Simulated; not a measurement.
# Lattice dynamics of FeSi2 (Linzhiite, P4/mmm), part 2 of 2

Aim: the vibrations of FeSi2 (Linzhiite, P4/mmm), their spectra, and whether the structure is stable.

DFT PBEsol, scalar-relativistic, plane waves, PAW.

So far. Step 3 (Tight relaxation): The largest force component left is 0.21 meV/Å and the pressure is -0.002 GPa, within the tolerances set. The cell now holds 12.19 Å³/atom. The relaxed cell has a = 2.676, c = 5.107 Å (conventional setting).

### 4. Modes at Γ

The zone centre comes first: it holds the modes that light can see, as far as symmetry allows. No field response is asked, since the mesh shows no gap.

input.yaml reads:

```yaml
crystal:
  lattice:
    - [2.6760339416, 0.0, 0.0]
    - [0.0, 2.6760339416, 0.0]
    - [0.0, 0.0, 5.1067393591]
  atoms:
    - { symbol: Fe, position: [0.0, 0.0, 0.0] }
    - { symbol: Si, position: [0.5, 0.5, 0.2719229069] }
    - { symbol: Si, position: [0.5, 0.5, 0.7280770931] }
kpoints:
  mp_grid: { grid: [20, 20, 10] }
hamiltonian:
  xc: pbesol
scf:
  occupations: { method: methfessel_paxton, width: 0.2 }
output:
  eigenvalues: true
phonons:
  method: dfpt
```

On the command line:

```console
$ dft run input.yaml --threads 4 --pin off --max-ram 14336MiB --backend cpu --events-out ev --progress --plain --runs-dir out
```

Numbers of over 12 decimals in the logs are rounded to 6 here.

What it wrote:

```text
zone centre: on kpoints.mp_grid the ground state, and the responses unless they are solved on pairs of k-points, stand on 726 of the mesh's 4000 k-points, reduced under 4 symmetry operations, with k and −k counted as one. Each operation leaves every solved displacement unchanged or reverses it
[...]
Crystal: 3 atoms, lattice volume = 36.570 Å³
Basis set: ecut = 420 eV, 733 PW (Γ), exchange–correlation on 36×36×72 points (8 copies of the dense FFT grid, shifted against one another)
Bands: 16, of which v1, the nominal top of the filled ones, is band 12 counted from 1 (11 counted from 0)
Symmetry: 16 space group operations
k-points: 726 of 4000 (irreducible under 4 space group operations, time reversal used)
[...]
SCF iter   1: F=—  HF=-5693.365573 eV  |F-HF|=—  |Δ(HF+E_count)|=         —  Δρ=1.27e-2  dr2=3.44e-2  ethr=1.77e-3  ⟨swp⟩=5.0  Hψ=58854  notcnv=0
[...]
SCF iter   8: F=-5693.359899 eV  HF=-5693.359899 eV  |F-HF|=5.46e-12  |Δ(HF+E_count)|=  2.38e-10  S|Δr|=    0.00e0  Δρ=1.70e-7  dr2=5.30e-12  ethr=1.00e-12  ⟨swp⟩=5.0  Hψ=62779  notcnv=0
SCF 1 converged in 8 iterations: F = -5693.359899 eV  dr2 = 5.30e-12
[...]
DFPT response loops at Γ: preconditioner auto → Kerker (q_TF=auto, 2.543 Å⁻¹) (partly filled bands, converged f_vac=0.000); β = 1.00, the filter's whole step (`scf.mixing.beta` (0.50) is not read by the response loops under this deck's `scf.mixing.preconditioner`; to damp them name `kerker` or `kerker_dos`, under which they read `scf.mixing.beta`, and type it under 1.00, their step now; both keys bind the ground state too); Broyden in place of MSR1
SCF converged after 8 iterations
[...]
Free energy (F): -5693.359899 eV
[...]
Internal energy: -5693.360315 eV  (E = F + TS)
E sigma→0 (E₀):  -5693.360003 eV
Entropy (-TS):   0.000416 eV (0.139 meV/atom)
Fermi energy:    14.442814 eV
[...]
--- Band table (eV; the first three rows and the last of 726) ---
  k-point 0: bands = [... 8 lower, 12.7417, 12.9104, 12.9104, 13.8099, 19.0194, 19.0194, 20.9600, 21.5729]
  k-point 1: bands = [... 8 lower, 12.7177, 12.9060, 12.9060, 13.8099, 19.0846, 19.0846, 20.2416, 21.4417]
  k-point 2: bands = [... 8 lower, 12.6361, 12.8943, 12.8943, 13.8101, 19.0841, 19.2759, 19.2759, 21.1915]
  k-point 725: bands = [... 8 lower, 11.1218, 11.1218, 12.6056, 14.6241, 14.7966, 14.7966, 15.5381, 17.3616]
--- Phonons (Γ-DFPT): 4 representative perturbations + reference, on 726 of 4000 k-points (Σ response iterations 17) ---
  k mesh reduced under 4 symmetry operations, with k and −k counted as one. Each operation leaves every solved displacement unchanged or reverses it
  ASR residual: 5.340e-5 → 0.000e0 eV/Å²; symmetrization residual: 2.039e-6 eV/Å²
  ASR residual per site (eV/Å²): 3.09e-5 5.34e-5 5.34e-5
  Γ frequencies (cm⁻¹): 0.00 0.00 0.00 228.17 228.17 291.01 291.01 362.31 559.50
  non-analytic LO–TO correction: not included (Born effective charges unavailable; polar crystals: no LO–TO splitting at Γ)
```

Elapsed: 45 s, on 4 threads of Arm Neoverse V2, shared host; peak memory 1.6 GiB.

In the SCF lines HF is the Harris–Foulkes energy and dr2 the Hartree energy of the density residual, in eV; the loop may stop once dr2 is under the threshold and the program's other checks hold. Hψ counts applications of the Hamiltonian.

This step gave:

- sum-rule residual before enforcement: 5.34e-5 eV/Å²
- point group: 4/mmm
- highest optical mode at the zone centre (no LO-TO term): 559.5 cm⁻¹
- lowest optical zone-centre mode: 228.2 cm⁻¹

Patterns of degenerate modes are one choice out of their space. Modes at Γ, with each element's share of the kinetic energy:

```csv
mode,frequency (cm⁻¹),symmetry,Fe %,Si %
1,0.0,acoustic,50,50
2,0.0,acoustic,50,50
3,0.0,acoustic,50,50
4,228.2,Eg,0,100
5,228.2,Eg,0,100
6,291.0,Eu,50,50
7,291.0,Eu,50,50
8,362.3,A2u,50,50
9,559.5,A1g,0,100
```

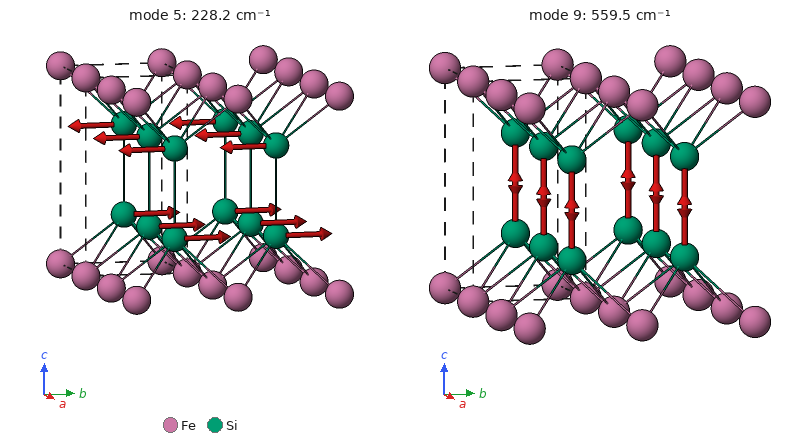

Displacement patterns of modes 5 and 9 at Γ; arrows are exaggerated. 3×2×1 cells are drawn. Some periodic images of atoms are drawn too.

Before it was imposed, the acoustic sum rule was missed by 5.3e-5 eV/Å². Small misses are needed for a sound result but don't prove that mesh and cutoff are converged. The lowest optical mode is real, 228 cm⁻¹.

### 5. Phonons on a q mesh

Stability and thermal properties need the whole zone. Linear response on a 4×4×2 q mesh gives force constants as far as a supercell of that size would.

Changes to input.yaml since step 4:

```diff
@@ -19 +19,9 @@
   method: dfpt
+  qmesh: [4, 4, 2]
+  temperatures: { t_max: 1000, t_step: 50 }
+  qpath:
+    path:
+      - [[0.0, 0.0, 0.0], [0.0, 0.5, 0.0], [0.5, 0.5, 0.0], [0.0, 0.0, 0.0], [0.0, 0.0, 0.5], [0.0, 0.5, 0.5], [0.5, 0.5, 0.5], [0.0, 0.0, 0.5]]
+      - [[0.0, 0.5, 0.0], [0.0, 0.5, 0.5]]
+      - [[0.5, 0.5, 0.0], [0.5, 0.5, 0.5]]
+    npoints: 10
```

What it wrote:

```text
Warning: phonons: the dynamical matrix that this run interpolates holds no multipole term above the dipole-dipole one, and a site of this crystal is no centre of inversion, so its interpolated transverse optical and acoustic branches and sound speeds can stay off near Gamma, and the density of states and the thermodynamics with them. What a run solves at a wave vector of phonons.qpoints, Gamma apart, where the deck admits one, is free of this, and under fd what a larger phonons.supercell samples
[...]
Crystal: 3 atoms, lattice volume = 36.570 Å³
Basis set: ecut = 420 eV, 733 PW (Γ), exchange–correlation on 36×36×72 points (8 copies of the dense FFT grid, shifted against one another)
Bands: 16, of which v1, the nominal top of the filled ones, is band 12 counted from 1 (11 counted from 0)
Symmetry: 16 space group operations
k-points: 396 of 4000
[...]
SCF iter   1: F=—  HF=-5693.365580 eV  |F-HF|=—  |Δ(HF+E_count)|=         —  Δρ=1.27e-2  dr2=3.44e-2  ethr=1.77e-3  ⟨swp⟩=5.0  Hψ=32037  notcnv=0
[...]
SCF iter   8: F=-5693.359899 eV  HF=-5693.359899 eV  |F-HF|=6.37e-12  |Δ(HF+E_count)|=  1.86e-10  S|Δr|=    0.00e0  Δρ=1.80e-7  dr2=6.08e-12  ethr=1.00e-12  ⟨swp⟩=5.0  Hψ=34093  notcnv=0
SCF 1 converged in 8 iterations: F = -5693.359899 eV  dr2 = 6.08e-12
[...]
SCF iter   3: F=-5693.359899 eV  HF=-5693.359899 eV  |F-HF|=1.82e-12  |Δ(HF+E_count)|=  1.82e-12  S|Δr|=    0.00e0  Δρ=1.43e-7  dr2=8.37e-12  ethr=1.00e-12  ⟨swp⟩=1.7  Hψ=16941  notcnv=0
SCF 2 converged in 3 iterations: F = -5693.359899 eV  dr2 = 8.37e-12
phonons: the bands overlap, so this run is a metal and interpolates without the dipole-dipole term. If the crystal is really an insulator or semiconductor, its LO-TO splitting is missing
NSCF: frozen V_eff on 396 k-points
WARN: eigensolver did not converge in 47 slots of this pass, the one above among them; of largest residual over every band (k=297): 1 band(s) unlocked (lowest unlocked band 15, counted from 0; max residual 5.51e-3 eV among the unlocked bands, 5.51e-3 eV over every band); of lowest unlocked band (k=0): band 15
[...]
DFPT response loops at q = (0, 0, 0) (fractional): preconditioner auto → Kerker (q_TF=auto, 2.543 Å⁻¹) (partly filled bands, converged f_vac=0.000); β = 1.00, the filter's whole step (`scf.mixing.beta` (0.50) is not read by the response loops under this deck's `scf.mixing.preconditioner`; to damp them name `kerker` or `kerker_dos`, under which they read `scf.mixing.beta`, and type it under 1.00, their step now; both keys bind the ground state too); Broyden in place of MSR1
[...]
SCF converged after 8 iterations
[...]
Free energy (F): -5693.359899 eV
[...]
Internal energy: -5693.360315 eV  (E = F + TS)
E sigma→0 (E₀):  -5693.360003 eV
Entropy (-TS):   0.000416 eV (0.139 meV/atom)
Fermi energy:    14.442814 eV
[...]
--- Band table (eV; the first three rows and the last of 396) ---
  k-point 0: bands = [... 8 lower, 12.7417, 12.9104, 12.9104, 13.8099, 19.0194, 19.0194, 20.9600, 21.5729]
  k-point 1: bands = [... 8 lower, 12.7177, 12.9060, 12.9060, 13.8099, 19.0846, 19.0846, 20.2416, 21.4417]
  k-point 2: bands = [... 8 lower, 12.6361, 12.8943, 12.8943, 13.8101, 19.0841, 19.2759, 19.2759, 21.1915]
  k-point 395: bands = [... 8 lower, 11.1218, 11.1218, 12.6056, 14.6241, 14.7966, 14.7966, 15.5381, 17.3616]
--- Phonons (Γ-DFPT): 4 representative perturbations + reference (Σ response iterations 12) ---
  ASR residual: 5.115e-5 → 0.000e0 eV/Å²; symmetrization residual: 1.816e-6 eV/Å²
  ASR residual per site (eV/Å²): 4.84e-5 5.12e-5 5.12e-5
  Γ frequencies (cm⁻¹): 0.00 0.00 0.00 228.17 228.17 291.01 291.01 362.31 559.50
--- Phonons (arbitrary-q DFPT): 12 irreducible q on the 4×4×2 mesh ---
  q = [0.0000, 0.0000, 0.0000] (star 1, of the zone-centre solve; hermiticity 1.86e-7, symmetrization 5.35e-13): -0.00 -0.00 -0.00 228.17 228.17 291.01 291.01 362.31 559.50
  q = [0.0000, 0.0000, -0.5000] (star 1, 4 solved perturbations in 2244 linear systems a pass and spin channel, the states on 726 of 4000 k-point pairs; hermiticity 2.71e-6, symmetrization 2.50e-6): 103.14 103.14 229.76 229.76 237.72 281.99 281.99 358.35 529.41
  q = [0.0000, 0.2500, 0.0000] (star 4, 6 solved perturbations on 1320 of 4000 k-point pairs; hermiticity 2.85e-7, symmetrization 1.17e-14): 136.74 137.05 226.23 241.68 271.63 310.92 328.50 368.36 529.08
[...]
sum rule: each row above includes the acoustic sum rule's correction from the zone centre's row sums; it moved no ω² by more than (0.70 cm⁻¹)²
  mesh force constants: q→R imaginary residual 3.30e-18; ASR residual 5.115e-5 → 0.000e0 eV/Å²; symmetrization residual 2.132e-14 eV/Å²
  interpolated dispersion: 93 rows × 9 modes
  density of states and harmonic sums: on the 24×24×12 q-mesh, interpolated from the force constants of a 4×4×2 supercell (no non-analytic term)
  largest difference from the sums on the solved wave vectors: F 1.77e-2 eV, S 2.58e-5 and C_V 8.04e-6 eV/K
  zero-point energy: 0.169975 eV/cell   skipped modes (ω ≤ 0): 3   left out of the sums: 4.82e-5 of the cell's modes: C_V's classical limit lies that fraction below 3 k_B per atom; for a crystal, a wire or a layer, F and S can be off by more, and a phonons.interpolated_qmesh denser along its periods is the remedy for the sampling
```

Wall time 11 min (4 threads); peak memory 3.6 GiB; 44 min of CPU time.

This step gave:

- sum-rule residual before enforcement: 5.12e-5 eV/Å²
- lowest frequency on the path: 0 cm⁻¹
- highest frequency on the path or at a solved wavevector: 559.5 cm⁻¹
- mean frequency: 304.7 cm⁻¹
- Debye temperature (second moment): 598 K
- logarithmic mean frequency: 286.1 cm⁻¹
- lowest mode on the q mesh (acoustic modes at Γ apart): 103.1 cm⁻¹
- zero-point energy per atom: 56.66 meV
- heat capacity at 300 K: 20.72 J/(mol atoms K)
- vibrational entropy at 300 K: 19.34 J/(mol atoms K)
- edges of the widest gap between branches, on path and mesh: 422, 497.7 cm⁻¹

Frequencies (cm⁻¹) solved at each irreducible wavevector; negative means imaginary. Frequencies by wavevector, by row:

```csv
q in reciprocal lattice units,star,mode 1,mode 2,mode 3,mode 4,mode 5,mode 6,mode 7,mode 8,mode 9
0 0 0,1,0,0,0,228.2,228.2,291,291,362.3,559.5
0 0 -0.5,1,103.1,103.1,229.8,229.8,237.7,282,282,358.4,529.4
0 0.25 0,4,136.7,137.1,226.2,241.7,271.6,310.9,328.5,368.4,529.1
0 0.25 -0.5,4,153.8,193.2,219.8,225.4,267.7,320.8,357.6,377.6,513.6
0 -0.5 0,2,176.1,200.9,225.2,239.2,288.3,352.1,367.8,399.6,531
0 -0.5 -0.5,2,168.6,212,221,243.2,254.3,368.7,417.5,417.7,507.4
0.25 0.25 0,4,174.2,208.8,275.2,289,295.3,319.4,335,336.9,517.3
0.25 0.25 -0.5,4,167.8,212.7,254.3,291.5,311.9,339.5,354.9,357.9,499.2
0.25 -0.5 0,4,183.5,263.2,272.1,272.8,294.9,345.3,369.2,376.2,520.6
0.25 -0.5 -0.5,4,151.9,262.6,275.6,284.1,302.9,353.6,372.3,401.1,501.7
-0.5 -0.5 0,1,180.8,285.2,286.3,286.3,319.6,319.6,391.8,391.8,521.8
-0.5 -0.5 -0.5,1,128.7,273.4,273.4,326.8,332.6,332.6,392.7,392.7,506.4
```

Interpolated from a 4×4×2 q mesh. The phonon branches at the labelled points (cm⁻¹):

```csv
point,branch 1,branch 2,branch 3,branch 4,branch 5,branch 6,branch 7,branch 8,branch 9
Γ,0,0,0,228,228,291,291,362,560
X,176,201,225,239,288,352,368,400,531
M,181,285,286,286,320,320,392,392,522
Γ,0,0,0,228,228,291,291,362,560
Z,103,103,230,230,238,282,282,358,529
R,169,212,221,243,254,369,418,418,507
A,129,273,273,327,333,333,393,393,506
Z,103,103,230,230,238,282,282,358,529
jump to X,176,201,225,239,288,352,368,400,531
R,169,212,221,243,254,369,418,418,507
jump to M,181,285,286,286,320,320,392,392,522
A,129,273,273,327,333,333,393,393,506
```

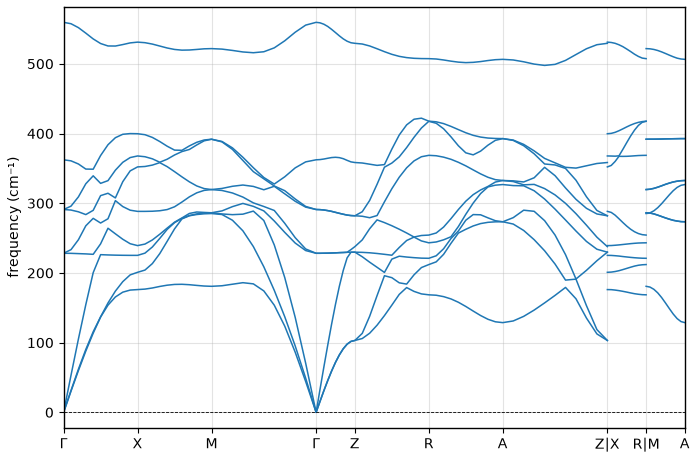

Phonon branches along the path.

The phonon density of states has structure finer than the step of the table below, so its rows give means over 25 cm⁻¹, whole bins alone (the curve runs from 2.5 to 562 cm⁻¹). Peaks (cm⁻¹: height): 172.5: 0.0534, 227.5: 0.0359, 282.5: 0.0532, 352.5: 0.0442, 517.5: 0.0448.

Tetrahedra on a 24×24×12 mesh, mean over bins of 5 cm-1. Interpolated from a 4×4×2 q mesh. The phonon density of states by wavenumber; means over each step:

```csv
wavenumber (cm⁻¹),phonon density of states (1/cm⁻¹/cell)
25,1.0e-4
50,5.1e-4
75,0.00133
100,0.00305
125,0.00554
150,0.0133
175,0.0323
200,0.0117
225,0.0232
250,0.0347
275,0.0431
300,0.0332
325,0.0326
350,0.0378
375,0.0309
400,0.0153
425,0.00137
450,0
475,0
500,0.0146
525,0.0235
550,0.00185
```

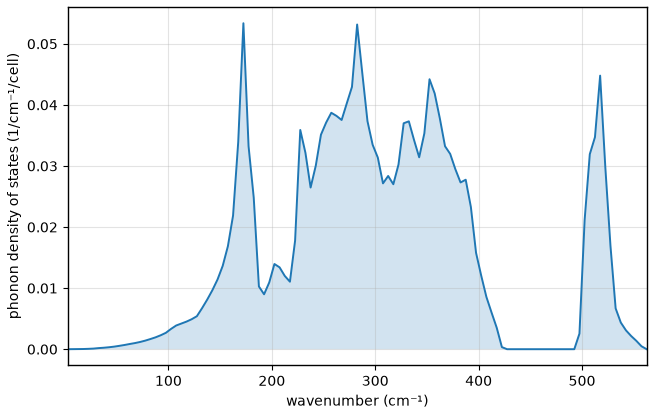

Phonon density of states against wavenumber.

The partial phonon density of states has structure finer than the step of the table below, so its rows give means over 50 cm⁻¹, whole bins alone (the curve runs from -10 to 586 cm⁻¹). Peaks (cm⁻¹: height): Fe 173.8: 0.0325, 282.5: 0.0145, 387.5: 0.0122; Si 170.0: 0.00968, 230.0: 0.0263, 286.3: 0.0349, 353.8: 0.0301, 515.0: 0.0358.

Phonopy on the run's constants, 21x21x11 mesh, Gaussian sigma 4.3 cm-1. Interpolated from a 4×4×2 q mesh. Partial phonon density of states against wavenumber; means over each step; values in 1/cm⁻¹/cell:

```csv
wavenumber (cm⁻¹),Fe,Si
50,3.1e-4,3.1e-4
100,0.00159,0.00151
150,0.0125,0.00478
200,0.0111,0.00589
250,0.00944,0.0252
300,0.00880,0.0270
350,0.00925,0.0267
400,0.00620,0.00931
450,1.1e-5,2.2e-5
500,5.8e-4,0.0153
550,2.1e-4,0.00395
```

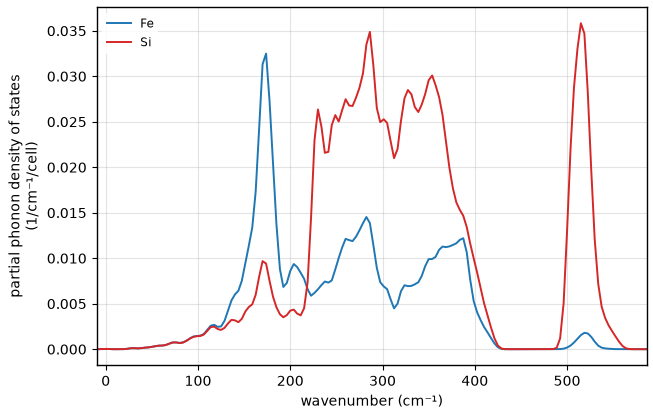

Partial phonon density of states, plotted against wavenumber.

Harmonic thermodynamic functions per atom, from the density of states. Interpolated from a 4×4×2 q mesh. Thermodynamic functions, by row:

```csv
T (K),F_vib (meV/atom),S (J/mol-atom/K),C_V (J/mol-atom/K)
0,56.66,0,0
50,56.61,0.391,1.376
100,55.81,3.106,7.531
200,48.23,11.65,16.91
300,32.04,19.34,20.72
400,8.66,25.55,22.4
500,-20.55,30.66,23.26
600,-54.6,34.94,23.75
700,-92.78,38.63,24.06
800,-134.5,41.86,24.26
900,-179.4,44.72,24.4
1000,-227.1,47.3,24.5
```

Harmonic mean-square displacement, third of the trace. Interpolated from a 4×4×2 q mesh. Mean square displacements, by row:

```csv
T (K),Fe1 U_eq (Å²),Si2 U_eq (Å²),Si3 U_eq (Å²)
0,0.00135,0.00205,0.00205
100,0.0016,0.00225,0.00225
300,0.00324,0.00393,0.00393
600,0.00612,0.00718,0.00718
```

Symmetry leaves 12 wavevectors to solve. The lowest mode among them, the acoustic zeros apart, lies at q = (0, 0, -0.5) and is real, 103 cm⁻¹.

### 6. Results

| Quantity | Value |
| --- | --- |
| space group after relaxation (within 0.01 Å) | P4/mmm |
| volume per atom | 12.2 Å³ |
| electronic character | no gap on this mesh |
| highest optical mode at the zone centre (no LO-TO term) | 560 cm⁻¹ |
| lowest optical zone-centre mode | 228 cm⁻¹ |
| lowest mode on the q mesh (acoustic modes at Γ apart) | 103 cm⁻¹ |
| highest frequency on the path or at a solved wavevector | 560 cm⁻¹ |
| zero-point energy per atom | 56.7 meV |
| heat capacity at 300 K | 20.7 J/(mol atoms K) |
| vibrational entropy at 300 K | 19.3 J/(mol atoms K) |
| Debye temperature (second moment) | 598 K |
| imaginary modes on the 4×4×2 q mesh | none |

**Reading.** The structure is a minimum as far as tested: no mode is imaginary at the 12 irreducible wavevectors of the 4×4×2 mesh, and the softest away from the acoustic zeros lies at 103 cm⁻¹. The optical modes at Γ span 228 to 560 cm⁻¹. The highest mode in this list at Γ, 559.5 cm⁻¹, is mostly motion of Si (100 % of the kinetic energy). On the path and the mesh, the widest gap between branches runs from 422 to 498 cm⁻¹. With no gap, or one that is small against the smearing, the frequencies hang on the k mesh and the smearing, most of all near Kohn anomalies. The phonon runs are without spin polarisation, although Fe often carries a moment. A phonon run warned that its eigensolver left some bands unconverged in a pass. These are harmonic frequencies at zero temperature: anharmonic shifts, linewidths and thermal expansion are left out.

[Logs are printed without paths, hosts, clocks, repeated set-up lines and the standing remarks that a program may print on its own settings, such as how far it seeks lower states.]

[Hosts, paths, dates, database ids (printed as entryN), source tags and the programs' standing remarks are cut or masked in the printed files.]
